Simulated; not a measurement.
# Sr4P2O (I4/mmm): the host for defect calculations, part 2 of 2

Aim: the runs on the perfect crystal Sr4P2O (I4/mmm) that a defect calculation needs first.

Plane-wave PAW DFT, PBEsol; single point of the host's primitive cell on a dense mesh (the session's first sound run).

So far: The starting structure; Primitive cell on a dense mesh; Self-consistent run.

### 4. Defect free supercell relaxed from displaced atoms

This step: plane-wave PAW DFT, PBEsol; relaxation of the defect-free supercell from random displacements, a test of the host's stability.

Contents of pristine.rattled/input.yaml:

```yaml
crystal:
  lattice:
    - [9.5210475814, 0.0, 0.0]
    - [0.0, 9.5210475814, 0.0]
    - [0.0, 0.0, 15.8223183528]
  atoms:
    - { symbol: Sr, position: [0.0, 0.0, 0.6751251326] }
    - { symbol: Sr, position: [0.25, 0.25, 0.1751251326] }
    - { symbol: Sr, position: [0.0, 0.0, 0.3248748674] }
    - { symbol: Sr, position: [0.25, 0.25, 0.8248748674] }
    - { symbol: Sr, position: [0.0, 0.25, 0.0] }
    - { symbol: Sr, position: [0.25, 0.0, 0.5] }
    - { symbol: Sr, position: [0.0, 0.25, 0.5] }
    - { symbol: Sr, position: [0.25, 0.0, 0.0] }
    - { symbol: P, position: [0.0, 0.0, 0.8650906615] }
    - { symbol: P, position: [0.25, 0.25, 0.3650906615] }
    - { symbol: P, position: [0.0, 0.0, 0.1349093385] }
    - { symbol: P, position: [0.25, 0.25, 0.6349093385] }
    - { symbol: O, position: [0.0, 0.0, 0.5] }
    - { symbol: O, position: [0.25, 0.25, 0.0] }
    - { symbol: Sr, position: [0.0, 0.5, 0.6751251326] }
    - { symbol: Sr, position: [0.25, 0.75, 0.1751251326] }
    - { symbol: Sr, position: [0.0, 0.5, 0.3248748674] }
    - { symbol: Sr, position: [0.25, 0.75, 0.8248748674] }
    - { symbol: Sr, position: [0.0, 0.75, 0.0] }
    - { symbol: Sr, position: [0.25, 0.5, 0.5] }
    - { symbol: Sr, position: [0.0, 0.75, 0.5] }
    - { symbol: Sr, position: [0.25, 0.5, 0.0] }
    - { symbol: P, position: [0.0, 0.5, 0.8650906615] }
    - { symbol: P, position: [0.25, 0.75, 0.3650906615] }
    - { symbol: P, position: [0.0, 0.5, 0.1349093385] }
    - { symbol: P, position: [0.25, 0.75, 0.6349093385] }
    - { symbol: O, position: [0.0, 0.5, 0.5] }
    - { symbol: O, position: [0.25, 0.75, 0.0] }
    - { symbol: Sr, position: [0.5, 0.0, 0.6751251326] }
    - { symbol: Sr, position: [0.75, 0.25, 0.1751251326] }
    - { symbol: Sr, position: [0.5, 0.0, 0.3248748674] }
    - { symbol: Sr, position: [0.75, 0.25, 0.8248748674] }
    - { symbol: Sr, position: [0.5, 0.25, 0.0] }
    - { symbol: Sr, position: [0.75, 0.0, 0.5] }
    - { symbol: Sr, position: [0.5, 0.25, 0.5] }
    - { symbol: Sr, position: [0.75, 0.0, 0.0] }
    - { symbol: P, position: [0.5, 0.0, 0.8650906615] }
    - { symbol: P, position: [0.75, 0.25, 0.3650906615] }
    - { symbol: P, position: [0.5, 0.0, 0.1349093385] }
    - { symbol: P, position: [0.75, 0.25, 0.6349093385] }
    - { symbol: O, position: [0.5, 0.0, 0.5] }
    - { symbol: O, position: [0.75, 0.25, 0.0] }
    - { symbol: Sr, position: [0.5, 0.5, 0.6751251326] }
    - { symbol: Sr, position: [0.75, 0.75, 0.1751251326] }
    - { symbol: Sr, position: [0.5, 0.5, 0.3248748674] }
    - { symbol: Sr, position: [0.75, 0.75, 0.8248748674] }
    - { symbol: Sr, position: [0.5, 0.75, 0.0] }
    - { symbol: Sr, position: [0.75, 0.5, 0.5] }
    - { symbol: Sr, position: [0.5, 0.75, 0.5] }
    - { symbol: Sr, position: [0.75, 0.5, 0.0] }
    - { symbol: P, position: [0.5, 0.5, 0.8650906615] }
    - { symbol: P, position: [0.75, 0.75, 0.3650906615] }
    - { symbol: P, position: [0.5, 0.5, 0.1349093385] }
    - { symbol: P, position: [0.75, 0.75, 0.6349093385] }
    - { symbol: O, position: [0.5, 0.5, 0.5] }
    - { symbol: O, position: [0.75, 0.75, 0.0] }
basis:
  ecutwfc: 420
  xc_grid: 2
hamiltonian:
  xc: pbesol
kpoints:
  mp_grid: { grid: [1, 1, 1], shift: [0.25, 0.25, 0.25] }
scf:
  occupations: { method: fermi_dirac, width: 0.01 }
  max_iter: 80
output:
  forces: true
relax:
  f_tol: 0.01
  max_steps: 120
  random_displacement: { amplitude: 0.08, seed: 8760 }
checkpoint:
  write: "../pristine.rattled.run"
  compress: false
  write_wavefunctions: false
  write_every: 100000
```

The run is started by

```bash
dft run input.yaml --threads 4 --pin off --max-ram 7536MiB --backend cpu --events-out ev --progress --plain --runs-dir out
```

Numbers of over 12 decimals in the logs are rounded to 6 here.

The log of the run:

```text
[...]
Crystal: 56 atoms, lattice volume = 1434.299 Å³
Basis set: ecut = 420 eV, 28029 PW (Γ), exchange–correlation on 128×128×216 points (8 copies of the dense FFT grid, shifted against one another)
Bands: 280, of which v1, the nominal top of the filled ones, is band 224 counted from 1 (223 counted from 0)
Symmetry: 1 space group operations
k-points: 1
[...]
SCF iter   1: F=—  HF=-128146.385361 eV  |F-HF|=—  |Δ(HF+E_count)|=         —  Δρ=7.67e-3  dr2=9.92e-1  ethr=1.77e-3  ⟨swp⟩=14.0  Hψ=2007  notcnv=0  defer=3
[...]
SCF iter   7: F=-128146.153685 eV  HF=-128146.153685 eV  |F-HF|=2.19e-7  |Δ(HF+E_count)|=   7.89e-6  Δρ=1.14e-5  dr2=2.44e-6  ethr=5.58e-10  ⟨swp⟩=5.0  Hψ=940  notcnv=0
SCF 1 converged in 7 iterations: F = -128146.153685 eV  dr2 = 2.44e-6
[...]
relax step   1: F+E_penalty+E_count = -128146.15368515 eV  Δ(F+E_penalty+E_count) = +0.000e0 eV  max|allowed force component| = 1.460e0 eV/Å  Δτ_max = 0.0000 Å  (7 SCF iters, dr2 threshold 2.50e-6 eV, accepted)
[... the SCF cycles and remarks between the steps are left out from here to the last step ...]
relax step   2: F+E_penalty+E_count = -128146.17895271 eV  Δ(F+E_penalty+E_count) = -2.527e-2 eV  max|allowed force component| = 1.034e0 eV/Å  Δτ_max = 0.1983 Å  (7 SCF iters, dr2 threshold 1.00e-4 eV, accepted)
relax step   3: F+E_penalty+E_count = -128147.07190083 eV  Δ(F+E_penalty+E_count) = -8.929e-1 eV  max|allowed force component| = 2.381e-2 eV/Å  Δτ_max = 0.1475 Å  (6 SCF iters, dr2 threshold 6.68e-5 eV, accepted)
relax step   4: F+E_penalty+E_count = -128147.07191500 eV  Δ(F+E_penalty+E_count) = -1.417e-5 eV  max|allowed force component| = 2.394e-2 eV/Å  Δτ_max = 0.0000 Å  (5 SCF iters, accepted)
relax step   5: F+E_penalty+E_count = -128147.09208061 eV  Δ(F+E_penalty+E_count) = -2.017e-2 eV  max|allowed force component| = 2.964e-2 eV/Å  Δτ_max = 0.0712 Å  (8 SCF iters, accepted)
relax step   6: F+E_penalty+E_count = -128147.15841176 eV  Δ(F+E_penalty+E_count) = -6.633e-2 eV  max|allowed force component| = 1.986e-2 eV/Å  Δτ_max = 0.1415 Å  (8 SCF iters, dr2 threshold 8.78e-7 eV, accepted)
relax step   7: F+E_penalty+E_count = -128147.06194815 eV  Δ(F+E_penalty+E_count) = +9.646e-2 eV  max|allowed force component| = 1.370e-1 eV/Å  Δτ_max = 0.1290 Å  (9 SCF iters, dr2 threshold 1.77e-7 eV, rejected (line search))
SCF iter   1: F=—  HF=-128147.272549 eV  |F-HF|=—  |Δ(HF+E_count)|=         —  Δρ=3.84e-3  dr2=3.68e-1  ethr=8.51e-4  ⟨swp⟩=6.0  Hψ=619  notcnv=0  defer=52
[...]
SCF iter   9: F=-128147.161781 eV  HF=-128147.161781 eV  |F-HF|=3.40e-8  |Δ(HF+E_count)|=   2.95e-9  Δρ=2.09e-6  dr2=5.65e-8  ethr=2.23e-11  ⟨swp⟩=5.0  Hψ=893  notcnv=0
SCF 8 converged in 9 iterations: F = -128147.161781 eV  dr2 = 5.65e-8
relax step   8: F+E_penalty+E_count = -128147.16178115 eV  Δ(F+E_penalty+E_count) = -3.369e-3 eV  max|allowed force component| = 2.753e-3 eV/Å  Δτ_max = 0.0249 Å  (9 SCF iters, accepted)
SCF converged after 9 iterations
Free energy (F): -128147.161781 eV
[...]
Internal energy: -128147.161781 eV  (E = F + TS)
E sigma→0 (E₀):  -128147.161781 eV
Fermi energy:    8.168491 eV
[...]
--- Forces (eV/Å), atoms counted from 1 ---
  atom   1  Sr    -0.00084426    -0.00036531     0.00032474
  atom   2  Sr     0.00057116     0.00203944    -0.00079757
  atom   3  Sr     0.00084749     0.00049702    -0.00042201
  atom   4  Sr    -0.00118104    -0.00083408    -0.00102553
  atom   5  Sr     0.00021542     0.00075500     0.00099368
  atom   6  Sr     0.00043444     0.00052149     0.00005384
  atom   7  Sr    -0.00001848    -0.00023416     0.00040300
  atom   8  Sr     0.00044547    -0.00031956     0.00207534
  atom   9  P     -0.00138360    -0.00057916    -0.00140440
  atom  10  P      0.00092539     0.00077490     0.00052276
  atom  11  P      0.00108584     0.00091506    -0.00064401
  atom  12  P     -0.00082334     0.00129515     0.00092559
  atom  13  O     -0.00039334     0.00010261     0.00035845
  atom  14  O      0.00011890     0.00042009     0.00015857
  atom  15  Sr     0.00237845    -0.00001450    -0.00018747
  atom  16  Sr    -0.00092436    -0.00076406     0.00131158
  atom  17  Sr    -0.00213794    -0.00037922    -0.00146843
  atom  18  Sr     0.00049146     0.00219034     0.00091934
  atom  19  Sr     0.00039089    -0.00054671     0.00037153
  atom  20  Sr    -0.00019235     0.00011734    -0.00144868
  atom  21  Sr     0.00039709     0.00011585    -0.00229283
  atom  22  Sr    -0.00011897    -0.00009336    -0.00107945
  atom  23  P     -0.00213943     0.00109763    -0.00009248
  atom  24  P     -0.00170557     0.00072848     0.00205504
  atom  25  P      0.00189294    -0.00086168    -0.00170742
  atom  26  P      0.00192430    -0.00038653     0.00141200
  atom  27  O     -0.00006696     0.00006455     0.00161761
  atom  28  O      0.00009353    -0.00015939    -0.00275291
  atom  29  Sr     0.00173596     0.00188073     0.00081301
  atom  30  Sr     0.00006305    -0.00239230     0.00023262
  atom  31  Sr    -0.00221683    -0.00144213    -0.00091806
  atom  32  Sr     0.00034145     0.00108692    -0.00068648
  atom  33  Sr    -0.00031413    -0.00095807    -0.00148782
  atom  34  Sr    -0.00005073    -0.00073438    -0.00254667
  atom  35  Sr     0.00010270    -0.00068519    -0.00130113
  atom  36  Sr    -0.00032140     0.00010981    -0.00092334
  atom  37  P     -0.00268034     0.00139160    -0.00038417
  atom  38  P     -0.00196424     0.00035205     0.00030331
  atom  39  P      0.00262705    -0.00186235    -0.00086217
  atom  40  P      0.00190482    -0.00089105    -0.00010847
[...]
atom  45  Sr     0.00183285     0.00146716    -0.00092246
  atom  46  Sr    -0.00073890    -0.00217287     0.00098365
  atom  47  Sr    -0.00077782     0.00107891     0.00245399
  atom  48  Sr     0.00031191    -0.00027971     0.00032677
  atom  49  Sr    -0.00038813     0.00085120    -0.00007823
  atom  50  Sr     0.00038741     0.00007467     0.00250724
  atom  51  P     -0.00052718    -0.00212076    -0.00069196
  atom  52  P      0.00112476    -0.00123049     0.00154026
  atom  53  P      0.00088731     0.00154610    -0.00067398
  atom  54  P     -0.00086459    -0.00049887     0.00136812
  atom  55  O     -0.00004512    -0.00000823     0.00094356
  atom  56  O     -0.00009508    -0.00057403    -0.00137421
  max |Σ_I F_I| component: 9.06e-6 eV/Å
--- Relaxed structure (8 steps of the walk, 7 accepted, 0 SCFs on fresh bases) ---
  F+E_penalty+E_count = -128147.16178115 eV   max|allowed force component| = 2.753e-3 eV/Å
  atoms:
    - { symbol: Sr, position: [-0.023839, -0.000769, 0.674638] }
    - { symbol: Sr, position: [0.250879, 0.274959, 0.174399] }
    - { symbol: Sr, position: [0.024245, 0.000965, 0.323958] }
    - { symbol: Sr, position: [0.249827, 0.226410, 0.823433] }
    - { symbol: Sr, position: [0.000426, 0.249312, -0.000118] }
    - { symbol: Sr, position: [0.250355, 0.000831, 0.512319] }
    - { symbol: Sr, position: [-0.000316, 0.250103, 0.499967] }
    - { symbol: Sr, position: [0.251176, 0.000269, 0.012313] }
    - { symbol: P, position: [0.007924, 0.000893, 0.864499] }
    - { symbol: P, position: [0.250051, 0.241988, 0.364517] }
    - { symbol: P, position: [-0.007252, -0.000699, 0.134486] }
    - { symbol: P, position: [0.250681, 0.258600, 0.634282] }
    - { symbol: O, position: [0.000206, 9.164231026594373e-5, 0.500661] }
    - { symbol: O, position: [0.250390, 0.250561, 0.002430] }
    - { symbol: Sr, position: [0.024394, 0.501057, 0.674993] }
    - { symbol: Sr, position: [0.250043, 0.726504, 0.175166] }
    - { symbol: Sr, position: [-0.023658, 0.499160, 0.324331] }
    - { symbol: Sr, position: [0.250740, 0.774561, 0.824487] }
    - { symbol: Sr, position: [0.000364, 0.750882, -0.000756] }
    - { symbol: Sr, position: [0.250390, 0.499364, 0.486772] }
    - { symbol: Sr, position: [0.001091, 0.750097, 0.499121] }
    - { symbol: Sr, position: [0.249609, 0.500220, -0.013145] }
    - { symbol: P, position: [-0.007130, 0.498923, 0.864577] }
    - { symbol: P, position: [0.250123, 0.757840, 0.364590] }
    - { symbol: P, position: [0.007905, 0.501272, 0.134553] }
    - { symbol: P, position: [0.250612, 0.742697, 0.634581] }
    - { symbol: O, position: [0.000289, 0.500096, 0.498941] }
    - { symbol: O, position: [0.250388, 0.750320, -0.001729] }
    - { symbol: Sr, position: [0.524640, 7.10378001328983e-5, 0.674825] }
    - { symbol: Sr, position: [0.749866, 0.225871, 0.174518] }
    - { symbol: Sr, position: [0.476169, 8.042922721036162e-5, 0.324046] }
    - { symbol: Sr, position: [0.750880, 0.273459, 0.823960] }
    - { symbol: Sr, position: [0.500332, 0.250852, -0.000694] }
    - { symbol: Sr, position: [0.750347, -0.000636, 0.486852] }
    - { symbol: Sr, position: [0.501059, 0.250068, 0.499419] }
    - { symbol: Sr, position: [0.749586, -6.576367819185425e-5, -0.013193] }
    - { symbol: P, position: [0.492178, 0.000870, 0.864585] }
    - { symbol: P, position: [0.750425, 0.256777, 0.364433] }
    - { symbol: P, position: [0.508571, -0.000654, 0.134450] }
    - { symbol: P, position: [0.750318, 0.243060, 0.634513] }
    - { symbol: O, position: [0.500445, 9.274913760582175e-5, 0.500044] }
    - { symbol: O, position: [0.750378, 0.249881, 0.000823] }
    - { symbol: Sr, position: [0.476684, 0.500139, 0.675065] }
    - { symbol: Sr, position: [0.750819, 0.773539, 0.175564] }
    - { symbol: Sr, position: [0.524413, 0.500029, 0.324495] }
    - { symbol: Sr, position: [0.750007, 0.725443, 0.824729] }
    - { symbol: Sr, position: [0.500413, 0.749350, -0.000273] }
    - { symbol: Sr, position: [0.750396, 0.500837, 0.512206] }
    - { symbol: Sr, position: [0.499644, 0.750113, 0.499633] }
    - { symbol: Sr, position: [0.751155, 0.499979, 0.012176] }
    - { symbol: P, position: [0.507390, 0.499092, 0.864553] }
    - { symbol: P, position: [0.750296, 0.742296, 0.364723] }
    - { symbol: P, position: [0.493480, 0.501128, 0.134629] }
    - { symbol: P, position: [0.750443, 0.757518, 0.634589] }
    - { symbol: O, position: [0.500550, 0.500094, 0.498384] }
    - { symbol: O, position: [0.750379, 0.749650, -0.003304] }
```

Run time: 91 s. Hardware: 4 threads of Intel Xeon Platinum 8375C at 2.90GHz (Ice Lake), shared host; peak memory 2.2 GiB.

Step by step:

| step | energy less that of the first step (eV) | largest force component (eV/Å) |
| --- | --- | --- |
| 1 | 0.0000 | 1.4605 |
| 2 | -0.0253 | 1.0337 |
| 3 | -0.9182 | 0.0238 |
| 4 | -0.9182 | 0.0239 |
| 5 | -0.9384 | 0.0296 |
| 6 | -1.0047 | 0.0199 |
| 7 | -0.9083 | 0.1370 |
| 8 | -1.0081 | 0.0028 |

Relaxation step 7 was tried and not accepted.

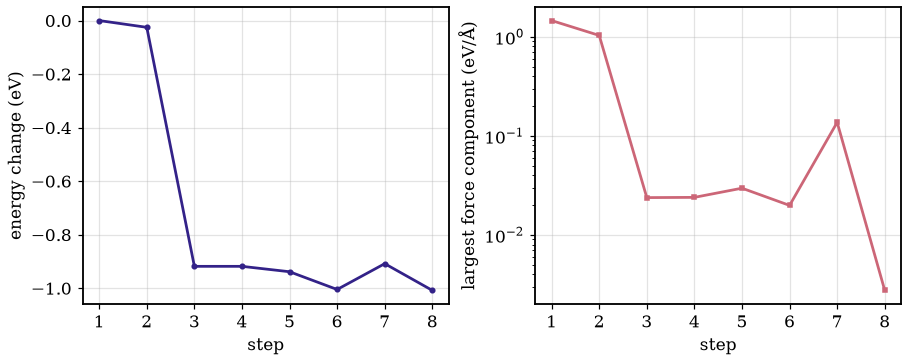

Energy and largest force along the relaxation.

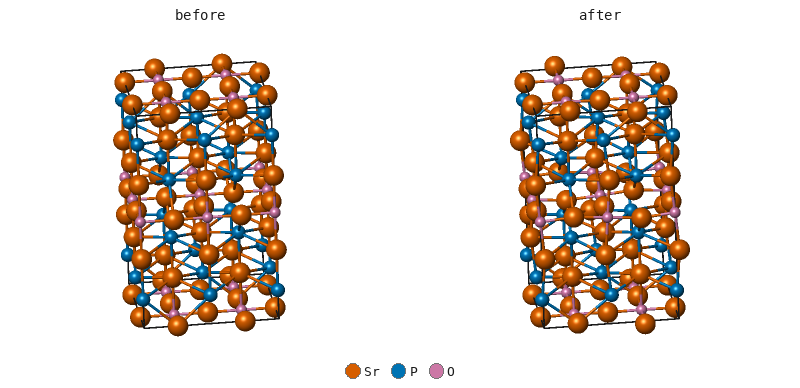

The structure before and after the relaxation, drawn at the same scale.

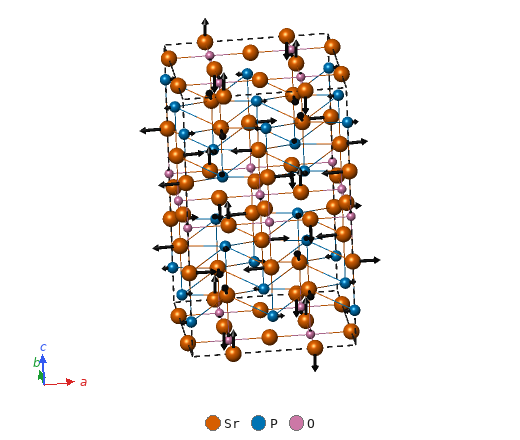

Displacements in the relaxation from the typed sites, exaggerated, the mean shift taken out; the longest in the cell stands for 0.24 Å. Some periodic images of atoms are drawn too.

The atoms that moved most (Å, from the sites as typed, ahead of the random displacement, the mean shift of all atoms taken out):

| atom | dx | dy | dz | length |
| --- | --- | --- | --- | --- |
| Sr2 | 0.005 | 0.237 | -0.004 | 0.237 |
| Sr46 | -0.004 | -0.235 | 0.005 | 0.235 |
| Sr18 | 0.003 | 0.233 | 0.001 | 0.233 |
| Sr29 | 0.231 | 0.000 | 0.003 | 0.231 |
| Sr1 | -0.231 | -0.008 | 0.000 | 0.231 |
| Sr30 | -0.005 | -0.231 | -0.002 | 0.231 |
| Sr31 | -0.230 | 0.000 | -0.006 | 0.231 |
| Sr17 | -0.229 | -0.009 | -0.001 | 0.229 |

The relaxation ends 18 meV an atom lower than the displaced start, with a largest force component of 0.0028 eV/Å.

### 5. What came out

```json
{
 "symmetric supercell less the displaced and relaxed one": "0.088 eV",
 "energy an atom at one point at (¼, ¼, ¼) less that on the dense mesh": "-0.002 eV"
}
```

Step 4: The energy fell by 1.008 eV from the randomly displaced start; against the sites as typed, Sr2 ends farthest off, by 0.24 Å, once the mean shift is taken out. The displaced cell ends lower than the symmetric single point and loses symmetry (within 0.06 Å), from a true instability or from the coarse k-points. At these k-points the unrelaxed cell is no safe reference for defect energies. All at zero temperature.

[Logs are printed without paths, hosts, clocks, repeated set-up lines and the standing remarks that a program may print on its own settings, such as how far it seeks lower states.]

[Hosts, paths, dates, database ids (printed as entryN), source tags and the programs' standing remarks are cut or masked in the printed files.]

[Runs of the host that timed out are not shown.]

[For some hosts the program warned that the k-mesh of the response run may be too coarse for force constants and the static dielectric constant; such warnings are not always shown.]
